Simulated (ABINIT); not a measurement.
**Run report: PtS2, dielectric calculation (part 1 of 3)**

- system: PtS2 (P-3m1, 3 atoms in the cell)
- method: Kohn-Sham DFT of a periodic cell, PBE, PseudoDojo NC SR PBE v0.5 stringent, no spin polarisation (ABINIT 10.8.3)

The structure derives from an entry of the Crystallography Open Database.

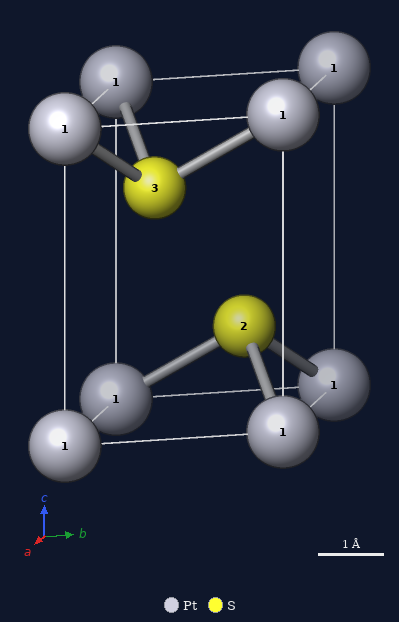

Fig. 1: The structure as given in the input (ball-and-stick view of the cell of the calculation, seen slightly off an axis; atoms are numbered from 1 in the order of the input). An atom can appear more than once, as a periodic image. Near neighbours in the periodic cell (some may lie outside the picture): Pt has 6 S at 2.40 Å; S has 3 Pt at 2.40 Å.

Input file
```
ndtset 3

pp_dirpath "./"
pseudos "Pt.upf, S.upf"

acell 6.6956767355 6.6956767317 9.5219521668
rprim
     1.0000000000     0.0000000000     0.0000000000
    -0.5000000003     0.8660254036     0.0000000000
     0.0000000000     0.0000000000     1.0000000000
ntypat 2
znucl 78 16
natom 3
typat 1 2 2
xred
            0.0            0.0            0.0
            1/3            2/3            1/4
            2/3            1/3            3/4

ecut 1142.878222 eV

ngkpt 4 4 4
nshiftk 1
shiftk 0.0 0.0 0.5

ixc 11

nband 15
occopt 1

nstep 80
diemac 6.0

prteig 0
prtebands 0
prtwf 0
prtden 0
prtpot 0

kptopt1 1
tolvrs1 1.0e-15
prtwf1 1

iscf2 -3
rfelfd2 2
rfdir2 1 1 1
getwfk2 1
kptopt2 2
nqpt2 1
qpt2 0.0 0.0 0.0
tolwfr2 1.0e-18
prtwf2 1

rfelfd3 3
rfdir3 1 1 1
getwfk3 1
getddk3 2
kptopt3 2
nqpt3 1
qpt3 0.0 0.0 0.0
tolvrs3 1.0e-8
```

File mrgddb.in
```
merged_DDB
PtS2
2
runo_DS1_DDB
runo_DS3_DDB
```

File anaddb.abi
```
ddb_filepath "merged_DDB"
output_file "anaddb.abo"
outdata_prefix "ana"
asr 2
chneut 1
dipdip 1
dieflag 2
enunit 0
```

Launched with:
```bash
abinit run.abi > log 2>&1
mrgddb < mrgddb.in > mrgddb.log 2>&1
anaddb anaddb.abi > anaddb.log 2>&1
```

Output
```
.Version 10.8.3 of ABINIT
 DATASET    1 : space group P-3 m 1 (#164); Bravais hP (primitive hexag.)
================================================================================
 Values of the parameters that define the memory need for DATASET  1.
     intxc =       0    ionmov =       0      iscf =       7    lmnmax =       8
     lnmax =       8     mgfft =      60  mpssoang =       4    mqgrid =    3001
     natom =       3  nloc_mem =       1    nspden =       1   nspinor =       1
    nsppol =       1      nsym =      12    n1xccc =    2501    ntypat =       2
    occopt =       1   xclevel =       2
       mpw =        4822          nfft =       96000          nkpt =          10
================================================================================
================================================================================

 DATASET    2 : space group P-3 m 1 (#164); Bravais hP (primitive hexag.)
================================================================================
 Values of the parameters that define the memory need for DATASET  2 (RF).
     intxc =       0      iscf =      -3    lmnmax =       8     lnmax =       8
     mgfft =      60  mpssoang =       4    mqgrid =    3001     natom =       3
  nloc_mem =       1    nspden =       1   nspinor =       1    nsppol =       1
      nsym =      12    n1xccc =    2501    ntypat =       2    occopt =       1
   xclevel =       2
      nfft =       96000          nkpt =          32
================================================================================
================================================================================

 DATASET    3 : space group P-3 m 1 (#164); Bravais hP (primitive hexag.)
================================================================================
 Values of the parameters that define the memory need for DATASET  3 (RF).
     intxc =       0      iscf =       7    lmnmax =       8     lnmax =       8
     mgfft =      60  mpssoang =       4    mqgrid =    3001     natom =       3
  nloc_mem =       1    nspden =       1   nspinor =       1    nsppol =       1
      nsym =      12    n1xccc =    2501    ntypat =       2    occopt =       1
   xclevel =       2
      nfft =       96000          nkpt =          32
================================================================================
================================================================================

--------------------------------------------------------------------------------
------------- Echo of variables that govern the present computation ------------
--------------------------------------------------------------------------------
 -outvars: echo values of preprocessed input variables --------
            acell      6.6956767355E+00  6.6956767317E+00  9.5219521668E+00 Bohr
              amu      1.95080000E+02  3.20660000E+01
           diemac      6.00000000E+00
             ecut      4.20000000E+01 Hartree
           getddk1          0
           getddk2          0
           getddk3          2
           getwfk1          0
           getwfk2          1
           getwfk3          1
             iscf1          7
             iscf2         -3
             iscf3          7
              ixc          11
           jdtset        1    2    3
           kptopt1          1
           kptopt2          2
           kptopt3          2
         kptrlatt        4    0    0      0    4    0      0    0    4
          kptrlen      2.67827069E+01
            natom           3
            nband1         15
            nband2         15
            nband3         15
           ndtset           3
            ngfft          40      40      60
             nkpt1         10
             nkpt2         32
             nkpt3         32
             nqpt1          0
             nqpt2          1
             nqpt3          1
            nstep          80
             nsym          12
           ntypat           2
        optdriver1          0
        optdriver2          1
        optdriver3          1
           prtden           0
        prtebands           0
           prteig           0
            prtwf1          1
            prtwf2          1
            prtwf3          0
           rfelfd1          0
           rfelfd2          2
           rfelfd3          3
            rprim      1.0000000000E+00  0.0000000000E+00  0.0000000000E+00
                      -5.0000000030E-01  8.6602540360E-01  0.0000000000E+00
                       0.0000000000E+00  0.0000000000E+00  1.0000000000E+00
           shiftk      0.00000000E+00  0.00000000E+00  5.00000000E-01
          spgroup         164
           tolvrs1     1.00000000E-15
           tolvrs2     0.00000000E+00
           tolvrs3     1.00000000E-08
           tolwfr1     0.00000000E+00
           tolwfr2     1.00000000E-18
           tolwfr3     0.00000000E+00
            typat      1  2  2
           xangst      0.0000000000E+00  0.0000000000E+00  0.0000000000E+00
                      -3.8348652181E-11  2.0456672052E+00  1.2597000216E+00
                       1.7715997688E+00  1.0228336026E+00  3.7791000649E+00
            xcart      0.0000000000E+00  0.0000000000E+00  0.0000000000E+00
                      -7.2468449920E-11  3.8657507626E+00  2.3804880417E+00
                       3.3478383677E+00  1.9328753813E+00  7.1414641251E+00
             xred      0.0000000000E+00  0.0000000000E+00  0.0000000000E+00
                       3.3333333333E-01  6.6666666667E-01  2.5000000000E-01
                       6.6666666667E-01  3.3333333333E-01  7.5000000000E-01
            znucl       78.00000   16.00000

================================================================================

 chkinp: Checking input parameters for consistency, jdtset=   1.

 chkinp: Checking input parameters for consistency, jdtset=   2.

 chkinp: Checking input parameters for consistency, jdtset=   3.

================================================================================
== DATASET  1 ==================================================================

--- !DatasetInfo
iteration_state: {dtset: 1, }
dimensions: {natom: 3, nkpt: 10, mband: 15, nsppol: 1, nspinor: 1, nspden: 1, mpw: 4822, }
cutoff_energies: {ecut:  42.0, pawecutdg:  -1.0, }
electrons: {nelect:   3.00000000E+01, charge:   0.00000000E+00, occopt:   1.00000000E+00, tsmear:   1.00000000E-02, }
meta: {optdriver: 0, ionmov: 0, optcell: 0, iscf: 7, paral_kgb: 0, }
...

 Exchange-correlation functional for the present dataset will be:
  GGA: Perdew-Burke-Ernzerhof functional - ixc=11
  J.P.Perdew, K.Burke, M.Ernzerhof, PRL 77, 3865 (1996)

 Real(R)+Recip(G) space primitive vectors, cartesian coordinates (Bohr,Bohr^-1):
 R(1)=  6.6956767  0.0000000  0.0000000  G(1)=  0.1493501  0.0862273  0.0000000
 R(2)= -3.3478384  5.7986261  0.0000000  G(2)=  0.0000000  0.1724546  0.0000000
 R(3)=  0.0000000  0.0000000  9.5219522  G(3)=  0.0000000  0.0000000  0.1050205
 Unit cell volume ucvol=  3.6969671E+02 bohr^3
 Angles (23,13,12)=  9.00000000E+01  9.00000000E+01  1.20000000E+02 degrees

 getcut: wavevector=  0.0000  0.0000  0.0000  ngfft=  40  40  60
         ecut(hartree)=     42.000   => boxcut(ratio)=   2.04774

--- Pseudopotential description ------------------------------------------------
- pspini: atom type   1  psp file is ./Pt.upf
  78.00000  18.00000  171031                  znucl, zion, pspdat
12 -101130 3 -1 1374                          pspcod,pspxc,lmax,lloc,mmax
     nproj     2     2     2     2

- pspini: atom type   2  psp file is ./S.upf
  16.00000   6.00000  220131                  znucl, zion, pspdat
12 -101130 2 -1 1148                          pspcod,pspxc,lmax,lloc,mmax
     nproj     2     2     2     0

   1.33870965E+03                                ecore*ucvol(ha*bohr**3)
--------------------------------------------------------------------------------

================================================================================

--- !BeginCycle
iteration_state: {dtset: 1, }
solver: {iscf: 7, nstep: 80, nline: 4, wfoptalg: 0, }
tolerances: {tolvrs: 1.00E-15, }
...

     iter   Etot(hartree)      deltaE(h)  residm     vres2
 ETOT  1  -151.61069523185    -1.516E+02 1.009E-01 5.324E+03
 ETOT  2  -150.64577340897     9.649E-01 2.324E-02 1.941E+04
 ETOT  3  -152.41991170371    -1.774E+00 1.854E-02 1.718E+03
 ETOT  4  -152.60619560864    -1.863E-01 1.403E-02 3.105E+02
 ETOT  5  -152.61130546255    -5.110E-03 2.572E-04 2.659E+02
 ETOT  6  -152.63705025122    -2.574E-02 3.324E-04 3.433E+00
 ETOT  7  -152.63729939804    -2.491E-04 1.086E-04 6.858E+00
 ETOT  8  -152.63780255169    -5.032E-04 3.810E-05 1.273E-01
 ETOT  9  -152.63782428978    -2.174E-05 1.091E-05 5.409E-03
 ETOT 10  -152.63782753305    -3.243E-06 7.078E-06 5.769E-03
 ETOT 11  -152.63782899075    -1.458E-06 2.109E-06 1.158E-04
 ETOT 12  -152.63782944361    -4.529E-07 1.217E-06 1.711E-04
 ETOT 13  -152.63782965061    -2.070E-07 3.866E-07 1.114E-05
 ETOT 14  -152.63782973680    -8.619E-08 2.383E-07 2.128E-05
 ETOT 15  -152.63782977634    -3.954E-08 7.302E-08 1.119E-07
 ETOT 16  -152.63782979221    -1.587E-08 4.727E-08 9.291E-06
 ETOT 17  -152.63782979893    -6.723E-09 1.521E-08 1.918E-05
 ETOT 18  -152.63782980345    -4.515E-09 9.109E-09 8.499E-07
 ETOT 19  -152.63782980446    -1.012E-09 2.211E-09 6.256E-06
 ETOT 20  -152.63782980244     2.018E-09 1.720E-09 4.257E-05
 ETOT 21  -152.63782980542    -2.976E-09 6.392E-10 4.538E-06
 ETOT 22  -152.63782980579    -3.724E-10 2.983E-10 1.034E-06
 ETOT 23  -152.63782980582    -3.180E-11 1.230E-10 1.390E-06
 ETOT 24  -152.63782980590    -7.714E-11 8.127E-11 4.274E-07
 ETOT 25  -152.63782980595    -4.857E-11 2.042E-11 9.564E-08
 ETOT 26  -152.63782980596    -1.342E-11 1.831E-11 2.026E-09
 ETOT 27  -152.63782980596    -5.684E-14 4.614E-12 3.616E-10
 ETOT 28  -152.63782980597    -3.524E-12 3.487E-12 4.965E-09
 ETOT 29  -152.63782980597    -7.105E-13 7.949E-13 1.182E-10
 ETOT 30  -152.63782980597     8.242E-13 6.615E-13 1.542E-09
 ETOT 31  -152.63782980596     1.307E-12 1.255E-13 3.500E-10
 ETOT 32  -152.63782980597    -5.883E-12 1.119E-13 1.149E-11
 ETOT 33  -152.63782980596     6.196E-12 2.490E-14 1.003E-11
 ETOT 34  -152.63782980596     1.194E-12 1.920E-14 1.986E-11
 ETOT 35  -152.63782980597    -8.242E-12 5.183E-15 6.364E-14
 ETOT 36  -152.63782980597     5.741E-12 3.632E-15 2.144E-13
 ETOT 37  -152.63782980596     1.393E-12 1.006E-15 1.065E-13
 ETOT 38  -152.63782980597    -4.945E-12 7.223E-16 3.735E-13
 ETOT 39  -152.63782980596     4.547E-12 2.156E-16 8.624E-13
 ETOT 40  -152.63782980597    -1.108E-12 1.257E-16 1.461E-13
 ETOT 41  -152.63782980597    -2.842E-14 3.335E-17 4.830E-15
 ETOT 42  -152.63782980597    -1.165E-12 2.754E-17 8.777E-14
 ETOT 43  -152.63782980596     5.429E-12 5.906E-18 1.469E-14
 ETOT 44  -152.63782980596    -2.075E-12 1.767E-18 1.119E-12
 ETOT 45  -152.63782980597    -2.672E-12 5.595E-19 1.490E-12
 ETOT 46  -152.63782980597     2.842E-13 4.449E-18 1.744E-14
 ETOT 47  -152.63782980597    -1.990E-13 6.376E-19 4.886E-15
 ETOT 48  -152.63782980596     2.899E-12 5.877E-19 7.158E-15
 ETOT 49  -152.63782980596     1.251E-12 8.285E-20 1.050E-14
 ETOT 50  -152.63782980596     4.832E-13 9.533E-20 1.346E-15
 ETOT 51  -152.63782980596    -7.958E-13 1.019E-20 1.757E-16

 At SCF step   51       vres2   =  1.76E-16 < tolvrs=  1.00E-15 =>converged.

 Cartesian components of stress tensor (hartree/bohr^3)
  sigma(1 1)= -1.04350024E-04  sigma(3 2)=  0.00000000E+00
  sigma(2 2)= -1.04350009E-04  sigma(3 1)=  0.00000000E+00
  sigma(3 3)=  1.18223695E-05  sigma(2 1)=  1.81658484E-13

--- !ResultsGS
iteration_state: {dtset: 1, }
comment   : Summary of ground state results
lattice_vectors:
- [  6.6956767,   0.0000000,   0.0000000, ]
- [ -3.3478384,   5.7986261,   0.0000000, ]
- [  0.0000000,   0.0000000,   9.5219522, ]
lattice_lengths: [   6.69568,    6.69568,    9.52195, ]
lattice_angles: [ 90.000,  90.000, 120.000, ] # degrees, (23, 13, 12)
lattice_volume:   3.6969671E+02
convergence: {deltae: -7.958E-13, res2:  1.757E-16, residm:  1.019E-20, diffor: null, }
etotal    :  -1.52637830E+02
entropy   :   0.00000000E+00
fermie    :   2.80689284E-01
cartesian_stress_tensor: # hartree/bohr^3
- [ -1.04350024E-04,   1.81658484E-13,   0.00000000E+00, ]
- [  1.81658484E-13,  -1.04350009E-04,   0.00000000E+00, ]
- [  0.00000000E+00,   0.00000000E+00,   1.18223695E-05, ]
pressure_GPa:   1.9308E+00
xred      :
- [  0.0000E+00,   0.0000E+00,   0.0000E+00, Pt]
- [  3.3333E-01,   6.6667E-01,   2.5000E-01,  S]
- [  6.6667E-01,   3.3333E-01,   7.5000E-01,  S]
cartesian_forces: # hartree/bohr
- [ -3.43165301E-27,  -9.90632896E-27,  -0.00000000E+00, ]
- [ -3.43165301E-27,   4.95316448E-26,  -5.62558392E-03, ]
- [  6.86330602E-27,  -3.96253158E-26,   5.62558392E-03, ]
force_length_stats: {min:   1.04838731E-26, max:   5.62558392E-03, mean:   3.75038928E-03, }
...

 Integrated electronic density in atomic spheres:
 ------------------------------------------------
 Atom  Sphere_radius  Integrated_density
    1        2.00000         14.46433412
    2        2.00000          3.85012962
    3        2.00000          3.85012962
================================================================================

 ----iterations are completed or convergence reached----

 Mean square residual over all n,k,spin=   61.729E-23; max=  10.187E-21
 reduced coordinates (array xred) for    3 atoms
       0.000000000000      0.000000000000      0.000000000000
       0.333333333333      0.666666666667      0.250000000000
       0.666666666667      0.333333333333      0.750000000000
 rms dE/dt=  2.5252E-02; max dE/dt=  5.3567E-02; dE/dt below (all hartree)
    1       0.000000000000      0.000000000000      0.000000000000
    2       0.000000000000     -0.000000000000      0.053566540953
    3      -0.000000000000      0.000000000000     -0.053566540953
```
